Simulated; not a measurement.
# The substitutional impurity I_O in MgO (Fm-3m) at charge −1, part 2 of 2

Wanted: the geometry of I_O at charge −1 in MgO (Fm-3m), and the states that it brings. We take a cell of 54 host atoms with 1 O taken out and 1 I put in.

Plane-wave PAW DFT, r2SCAN; relaxation and single points of a defect supercell at fixed charge in a uniform background.

So far: Set-up; Geometry, r2SCAN.

### 3. Levels and charges at this geometry

Level of this step: plane-wave PAW DFT, r2SCAN; single point of a charged defect supercell on the structure relaxed with r2SCAN; PAW set soft_1.

Defect states can disperse in a cell of this size, so the energy is taken again at a 2×2×2 shifted mesh, on the relaxed structure. This run also reports how far each state near the gap is spread.

The sampling is now a 2×2×2 shifted mesh.

Contents of qm1.point/input.yaml:

```yaml
crystal:
  checkpoint: "../qm1.relax.run"
  host: checkpoint
total_charge: -1
basis:
  ecutwfc: 500
  xc_grid: 2
hamiltonian:
  xc: r2scan
  pseudopotentials: { kind: paw, paw: { folder: soft_1 } }
kpoints:
  mp_grid: { grid: [2, 2, 2], shift: [0.5, 0.5, 0.5] }
scf:
  occupations: { method: fermi_dirac, width: 0.01 }
  max_iter: 60
output:
  forces: true
  eigenvalues: true
  charged_corrections:
    epsilon: 3.24
    static_epsilon: 10.37
    defect_position: [0.5, 0.5, 0.5]
  eigenstates: { localisation: true }
  populations: true
  band_densities: [{ bands: [v1, v1] }, { bands: [c1, c1] }]
  write_density: true
  write_potential: true
  volumetric_format: npy
  elf: true
checkpoint:
  read: "../qm1.relax.run"
  write: "../qm1.point.run"
  compress: false
  write_wavefunctions: false
  write_every: 100000
```

The run is started by

```console
$ dft run input.yaml --threads 4 --pin off --max-ram 7536MiB --backend cpu --events-out ev --progress --plain --runs-dir out
```

Numbers of over 12 decimals in the logs are rounded to 6 here.

Log:

```text
[...]
Warning: the atoms were moved onto the symmetric positions of the space group found under crystal.symmetry.tolerance 1.0e-5 (fractional; [...]
Warning: checkpoint.read: the run can stay near the saved state's solution: 46 site(s) moved relative to the saved geometry (max |Δs| = 6.217e-6 fractional); [...]
crystal.checkpoint: the structure is that of <dir>, a `relax` run, at its step 6: its result, under r2scan at a charge of -1 e; 54 atoms read, 0 with a starting moment; crystal.structure_sha256 for this input is
[...]
Crystal: 54 atoms, lattice volume = 502.776 Å³
Basis set: ecut = 500 eV, 12675 PW (Γ), exchange–correlation on 144×144×144 points (8 copies of the dense FFT grid, shifted against one another)
Bands: 276, of which v1, the nominal top of the filled ones, is band 222 counted from 1 (221 counted from 0)
Symmetry: 2 space group operations
[...]
k-points: 3 of 8 (time reversal used)
[...]
SCF iter   6: F=-74385.207012 eV  HF=-74385.207012 eV  |F-HF|=2.04e-10  |Δ(HF+E_count)|=   3.59e-7  Δρ=4.28e-6  dr2=6.09e-8  dr2_τ=6.81e-9  ethr=2.25e-11  ⟨swp⟩=14.0  Hψ=6515  notcnv=0
SCF 1 converged in 6 iterations: F = -74385.207012 eV  dr2 = 6.09e-8
[...]
SCF converged after 6 iterations
Free energy (F): -74385.207012 eV
[...]
Internal energy: -74385.207012 eV  (E = F + TS)
E sigma→0 (E₀):  -74385.207012 eV
Fermi energy:    15.798900 eV
[...]
--- Forces (eV/Å), atoms counted from 1 ---
  atom   1  Mg     0.00067538     0.00067538    -0.00003229
  atom   2  O      0.00444185     0.00444185     0.00452120
  [... 7 atoms left out ...]
  atom  10  O      0.00748399    -0.00363154    -0.00352022
  [... 11 atoms left out ...]
  atom  22  O     -0.00363154     0.00748399    -0.00352022
  [... 3 atoms left out ...]
  atom  26  O     -0.00376616    -0.00376616     0.00668706
  [... 1 atom left out ...]
  atom  28  I      0.00019113     0.00019113     0.00059198
  atom  29  Mg     0.00077447     0.00077447     0.01178798
  [... 3 atoms left out ...]
  atom  33  Mg     0.00034626     0.01277544     0.00048005
  [... 1 atom left out ...]
  atom  35  Mg    -0.01138935     0.00070282     0.00011471
  [... 9 atoms left out ...]
  atom  45  Mg     0.01277544     0.00034626     0.00048005
  [... 1 atom left out ...]
  atom  47  Mg     0.00070282    -0.01138935     0.00011471
  [... 3 atoms left out ...]
  atom  51  Mg     0.00031032     0.00031032    -0.01179742
  [... 3 atoms left out ...]
  max |Σ_I F_I| component: 3.29e-2 eV/Å
--- Charged-cell corrections in eV (Makov–Payne, q = -1.000 e, ε = 3.240 of the electrons, 10.370 with the ions) ---
[...]
E_corr1          = +0.807157  (monopole, q²α_M/2εL)
  F Makov-Payne    = n/a  (the rows are of the electrons' constant alone; dft place-levels tells what screens the charge)
[...]
--- Band table (eV) ---
[...]
[... further k-points left out ...]
--- Löwdin populations: 54 sites ---
  site symbol       q [e]
     0     Mg      8.4416
     1      O      7.4434
  [... 7 atoms left out ...]
     9      O      7.4430
  [... 11 atoms left out ...]
    21      O      7.4430
  [... 3 atoms left out ...]
    25      O      7.4430
  [... 1 atom left out ...]
    27      I     17.5639
    28     Mg      8.4789
  [... 3 atoms left out ...]
    32     Mg      8.4789
  [... 1 atom left out ...]
    34     Mg      8.4789
  [... 9 atoms left out ...]
    44     Mg      8.4789
  [... 1 atom left out ...]
    46     Mg      8.4789
  [... 3 atoms left out ...]
    50     Mg      8.4789
  [... 3 atoms left out ...]
  spilling = 0.008761 (of n_electrons = 444.000000)
--- Band densities, each state counted as filled ---
  window                                       electrons  max residual (eV)  cut levels
  bands: [v1, v1]                               2.000000             2.7e-9           0
  bands: [c1, c1]                               2.000000             1.7e-4           0
```

The job ended after 54 s (4 threads of Arm Neoverse V1, shared host; peak memory 2.8 GiB).

The column dr2 measures how far the density is from self-consistency, as an energy; F and HF (Harris–Foulkes) agree once it is small.

Under r2SCAN at a 2×2×2 shifted mesh the largest force component on this structure is 0.04 eV/Å.

From eigenstates.tsv, first k-point; energies on the run's zero. The participation number counts the atoms that a state is spread over, of 54; bands count from 0.

| spin | band | energy (eV) | occupation | participation | largest share on | share |
| --- | --- | --- | --- | --- | --- | --- |
| both | 216 | 8.140 | 2.00 | 23.2 | O8 | 0.07 |
| both | 217 | 8.140 | 2.00 | 23.2 | O52 | 0.07 |
| both | 218 | 8.446 | 2.00 | 8.9 | I28 | 0.23 |
| both | 219 | 8.785 | 2.00 | 9.2 | I28 | 0.21 |
| both | 220 | 8.785 | 2.00 | 9.2 | I28 | 0.21 |
| both | 221 | 14.578 | 2.00 | 53.2 | O6 | 0.02 |
| both | 222 | 16.329 | 0.00 | 50.9 | I28 | 0.04 |
| both | 223 | 16.726 | 0.00 | 43.6 | I28 | 0.05 |
| both | 224 | 16.728 | 0.00 | 29.4 | I28 | 0.11 |
| both | 225 | 16.728 | 0.00 | 29.4 | I28 | 0.11 |
| both | 226 | 16.958 | 0.00 | 14.5 | I28 | 0.16 |

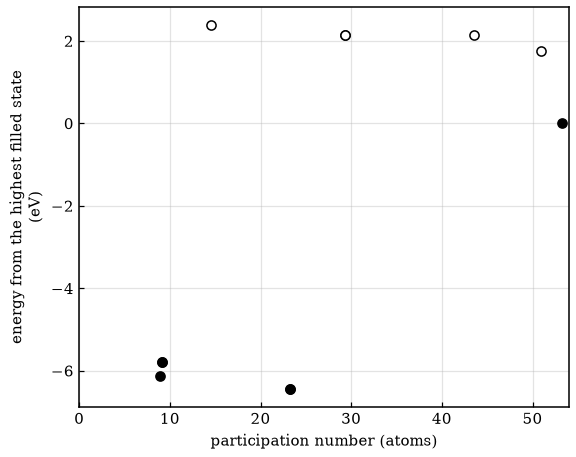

States next to the filling edge at the first k-point: energy against spread. Filled marks are occupied, open marks empty.

Under r2SCAN at the first k-point of a 2×2×2 shifted mesh, the highest filled state is spread over 53 of 54 atoms, and the lowest empty one, 1.75 eV above it, is spread over 51 of 54 atoms.

Valence electrons by atom (Löwdin), nearest atoms first, with the excess over far atoms of the same element, which can also hold differences between inequivalent host sites (the log counts sites from 0):

| atom | distance from the centre (Å) | electrons | excess |
| --- | --- | --- | --- |
| I28 | 0.01 | 17.564 | - |
| Mg45 | 2.42 | 8.479 | -0.002 |
| Mg33 | 2.42 | 8.479 | -0.002 |
| Mg29 | 2.42 | 8.479 | -0.002 |
| Mg51 | 2.43 | 8.479 | -0.002 |
| Mg47 | 2.43 | 8.479 | -0.002 |
| Mg35 | 2.43 | 8.479 | -0.002 |
| O26 | 3.00 | 7.443 | -0.004 |

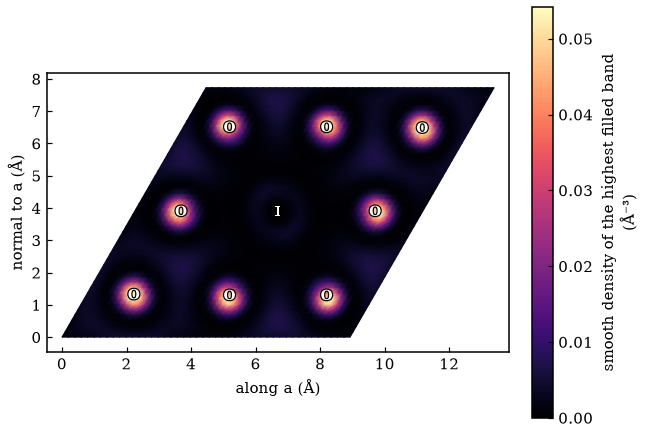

Smooth density of the highest filled band in the ac plane at fractional y = 0.500, through the centre, with atoms of O and I within 0.45 Å of it.

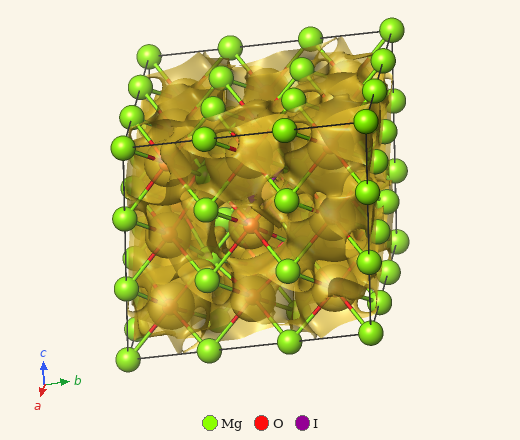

Surface of smooth density of the highest filled band = 0.0037 Å⁻³, which holds about 70 % of the integral of its size. Bonds to atoms that aren't drawn are left out.

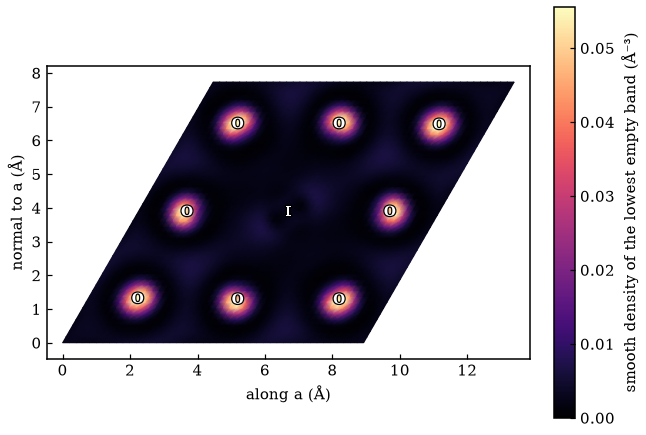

Smooth density of the lowest empty band in the ac plane at fractional y = 0.500, through the centre, with atoms of O and I within 0.45 Å of it.

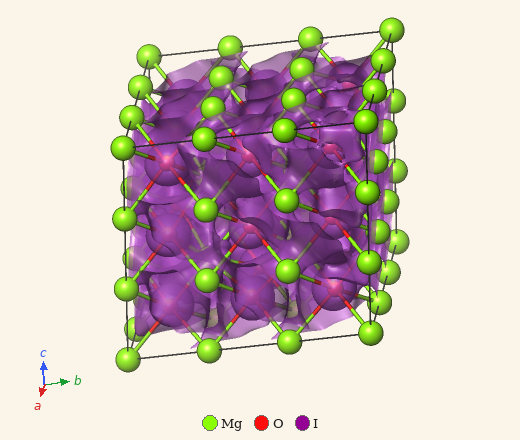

Surface of smooth density of the lowest empty band = 0.0034 Å⁻³, which holds about 70 % of the integral of its size. Bonds to atoms that aren't drawn are left out.

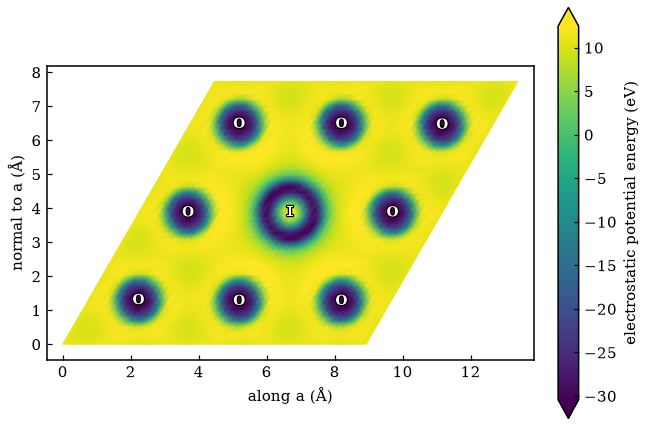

Electrostatic potential energy in the ac plane at fractional y = 0.500, through the centre, with atoms of O and I within 0.45 Å of it. With pseudopotentials it is smooth inside the atoms' cores, unlike the true potential.

### 4. Summary of results

```yaml
charge: −1
total_moment: none, the run has no spin polarisation
energy_gained_in_the_first_finished_relaxation_of_this_state_as_set_up: 9.96 eV, from the randomly displaced start
largest_displacement_from_the_ideal_sites: 0.32 Å
neighbours_of_i28: Mg 2.42, Mg 2.42, Mg 2.42, Mg 2.42, Mg 2.42, Mg 2.42 Å
move_of_i28_off_its_site: 0.00 Å
highest_filled_state_at_the_first_k_point: spread over 53 of 54 atoms
lowest_empty_state_at_the_first_k_point: 1.75 eV above it, spread over 51 of 54 atoms
```

In words: At charge −1 the cell relaxes by 9.96 eV from its start (a figure that depends in part on that start) in its first finished relaxation; after the last one (r2SCAN) atoms stand up to 0.32 Å from the ideal sites; at the first k-point the highest filled state is spread over 53 of 54 atoms and the lowest empty one lies 1.75 eV above it. The energy fell by 9.955 eV from the randomly displaced start; against the sites as typed, Mg45 ends farthest off, by 0.32 Å, once the mean shift is taken out. Keep in mind: the images are only 8.9 Å apart; r2SCAN makes the gap too small and tends to spread out bound carriers; spin–orbit coupling, which can matter with heavy atoms, is left out.

[Logs are printed without paths, hosts, clocks, repeated set-up lines and the standing remarks that a program may print on its own settings, such as how far it seeks lower states.]

[Hosts, paths, dates, database ids (printed as entryN), source tags and the programs' standing remarks are cut or masked in the printed files.]

[A defect's name tells the site on which it was built; relaxed atoms can leave that site.]

[For some hosts the program warned that the k-mesh of the response run may be too coarse for force constants and the static dielectric constant; such warnings are not shown here.]
